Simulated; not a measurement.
# Formation energy and levels of the vacancy V_O in SnO2 (P4_2/mnm), part 2 of 2

Aim: at which Fermi levels does V_O in SnO2 (P4_2/mnm) change its charge? The model is a cell of 72 host atoms with 1 O taken out.

Place-levels on PBEsol runs: charge-transition levels and formation energies with image-charge correction and potential alignment at the atomic sites; PAW set soft_1.

So far. Step 3 (Levels against the band edges, PBEsol): The host's formation energy from the elements is -1.738 eV per atom; it sets how far the chemical potentials can move.

## Step 3: Levels against the band edges, PBEsol (continued)

Limit set by the element alone; other compounds of these elements are not counted. Chemical potentials from the elements' reference states: Sn 0.00 eV, O -2.61 eV. Formation energy by charge state (Sn-rich; gap 0.92 eV):

```tsv
charge	at valence top (eV)	at conduction bottom (eV)	correction included (eV)
+2	-0.84	1.01	0.39
+1	0.23	1.15	0.07
0	1.38	1.38	0.00
−1	2.33	1.41	-1.29
```

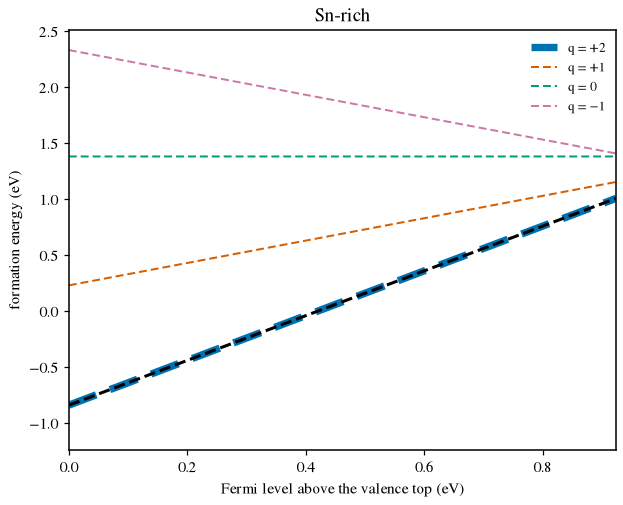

Formation energy against Fermi level; the thick line follows the lowest charge state.

Charge transition levels, in eV, zero at the valence-band top of the host:

```tsv
	conduction bottom	valence top
V_O	0.92	0.00
```

```tsv
	level	energy (eV)
V_O	(+2/−1)	1.06
```

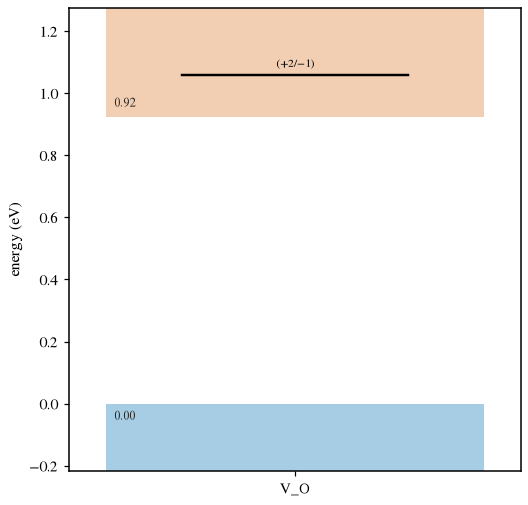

Charge transition levels. Shaded: valence and conduction bands.

## Step 4: Effect of the sampling

The relaxations' own energies give the levels at their sampling, for comparison.

levels.relax_mesh.yaml reads:

```yaml
host:
  run: host.relax.run
states: [qm1_M1.relax.run, q0.relax.run, qp1_M1.relax.run, qp2.relax.run]
chemical_potentials:
  O:
    energy: -558.291301
    dataset: <sha256 of the dataset>
```

Run with:

```bash
$ dft place-levels levels.relax_mesh.yaml -- --threads 4 --pin off --max-ram 15073MiB
```

The program printed:

```text
(+2/+1) 1.079 eV above the valence edge, in the conduction band; not on the lower envelope
(+1/0) 1.157 eV above the valence edge, in the conduction band; not on the lower envelope
[...]
formation energy of charge +2: +1.772 eV with the Fermi level at the valence edge
formation energy of charge +1: +2.851 eV with the Fermi level at the valence edge
formation energy of charge 0: +4.008 eV with the Fermi level at the valence edge
formation energy of charge -1: +4.959 eV with the Fermi level at the valence edge
  edges by pbesol, gap 0.924 eV; the host is sampled to repeats of 13.49 Å
[... the lines on each state left out ...]
```

Wall time 0.11 s (4 threads of Arm Neoverse V2, shared host).

Levels between neighbouring charges, in eV above the valence top:

```tsv
	gap (eV)	(+2/+1)	(+1/0)	(0/−1)
one point at (¼, ¼, ¼)	0.92	1.08	1.16	0.95
a 2×2×2 shifted mesh	0.92	1.07	1.15	0.95
```

Going from one point at (¼, ¼, ¼) to a 2×2×2 shifted mesh moves the levels that carry no band-filling term by up to 0.01 eV and formation energies against the elements by up to 0.02 eV; band-filling terms, which differ between samplings, are in these energies.

## Step 5: Another choice

The levels are placed again with one choice changed, to see how much they rest on it.

levels.try1.yaml is levels.point.yaml with these lines changed:

```diff
-static_epsilon: [13.48, 13.48, 10.41]
+static_epsilon: [4.6, 4.6, 4.91]
```

Run with:

```bash
$ dft place-levels levels.try1.yaml -- --threads 4 --pin off --max-ram 15073MiB
```

The program printed:

```text
(+2/+1) 0.506 eV above the valence edge, 0.419 eV under the conduction edge
(+1/0) 0.964 eV above the valence edge, in the conduction band; not on the lower envelope
[...]
formation energy of charge +2: +2.520 eV with the Fermi level at the valence edge
formation energy of charge +1: +3.025 eV with the Fermi level at the valence edge
formation energy of charge 0: +3.989 eV with the Fermi level at the valence edge
formation energy of charge -1: +4.940 eV with the Fermi level at the valence edge
vertical -1 to 0: no energy, since no alignment is typed
vertical +1 to 0: no energy, since no alignment is typed
vertical +2 to 0: no energy, since no alignment is typed
  edges by pbesol, gap 0.924 eV; the host is sampled to repeats of 26.98 Å
[... the lines on each state left out ...]
```

Elapsed: 0.36 s, on 4 threads of Arm Neoverse V2, shared host.

The change: the electronic dielectric constant for relaxed ions.

Levels in eV above the valence top; the changed ones are not the defect's:

```tsv
	gap (eV)	(+2/+1)	(+1/0)	(0/−1)
changed	0.92	0.51	0.96	0.95
as set up	0.92	1.07	1.15	0.95
```

The largest shift is 0.56 eV, band-filling terms included.

## Step 6: Results

```
gap of the host                                                          : 0.92 eV (PBEsol)
level (plus 2/plus 1)                                                    : 1.07 eV above the valence top, past the conduction bottom, not a change between lowest states
level (plus 1/0)                                                         : 1.15 eV above the valence top, past the conduction bottom, not a change between lowest states
level (0/minus 1)                                                        : 0.95 eV above the valence top, past the conduction bottom, not a change between lowest states (2.40 eV above the valence top without the band-filling term)
lowest of the charges placed, just above the valence top (0.02 eV)       : +2
lowest of the charges placed, just below the conduction bottom (0.02 eV) : +2
lowest formation energy at mid-gap of the charges run, O-rich            : 2.69 eV
lowest formation energy at mid-gap of the charges run, Sn-rich           : 0.08 eV
```

What this shows: Of the charges placed (−1, 0, +1 and +2), +2 is the lowest from 0.02 eV above the valence top to 0.02 eV below the conduction bottom, a gap of 0.92 eV. (+2/+1) lies 0.15 eV from a band edge, less than the doubt on such levels. Charges above +2 were not placed, so these runs say nothing of levels that involve them. States placed: +2 at 0 μB; +1 at 1 μB; 0 at 0 μB; −1 at 1 μB. Other spin states or structures, where not listed, weren't placed. The program finds carriers beyond a band edge of the host and adds a band-filling term at charge −1 (-1.45 eV); steps to such a charge show no bound level, and a defect level inside a band would be read the same way. Going from one point at (¼, ¼, ¼) to a 2×2×2 shifted mesh moves the levels that carry no band-filling term by up to 0.01 eV and formation energies against the elements by up to 0.02 eV; band-filling terms, which differ between samplings, are in these energies. What this leaves open: PBEsol makes the gap too small and tends to spread out bound carriers; where a gas molecule sets a chemical potential or the host's formation energy, its binding is uncorrected; spin–orbit coupling, which can matter with heavy atoms, is left out; force components of up to 0.10 eV/Å remain in a run at the final settings.

Calculation against experiment:

| quantity | measured | PBEsol |
| --- | --- | --- |
| band gap (least gap of the host) (eV) | 3.6 | 0.92 (-2.68 eV) |

Measured values from pmc:6679235 (2019).

Verdict: The band gap is off by -2.68 eV. Local and semilocal functionals usually give gaps below the measured ones. Spin-orbit coupling, left out here, can change the gap with such heavy elements. Zero-point and thermal motion shift the measured gap.

[Logs are printed without paths, hosts, clocks, repeated set-up lines and the standing remarks that a program may print on its own settings, such as how far it seeks lower states.]

[Hosts, paths, dates, database ids (printed as entryN), source tags and the programs' standing remarks are cut or masked in the printed files.]

[Where a table of states has a column of steps, it counts the stored structures, which are thinned; the runs took as many ionic steps or more.]

[A defect's name tells the site on which it was built; relaxed atoms can leave that site.]

[For some hosts the program warned that the k-mesh of the response run may be too coarse for force constants and the static dielectric constant; such warnings are not shown here.]
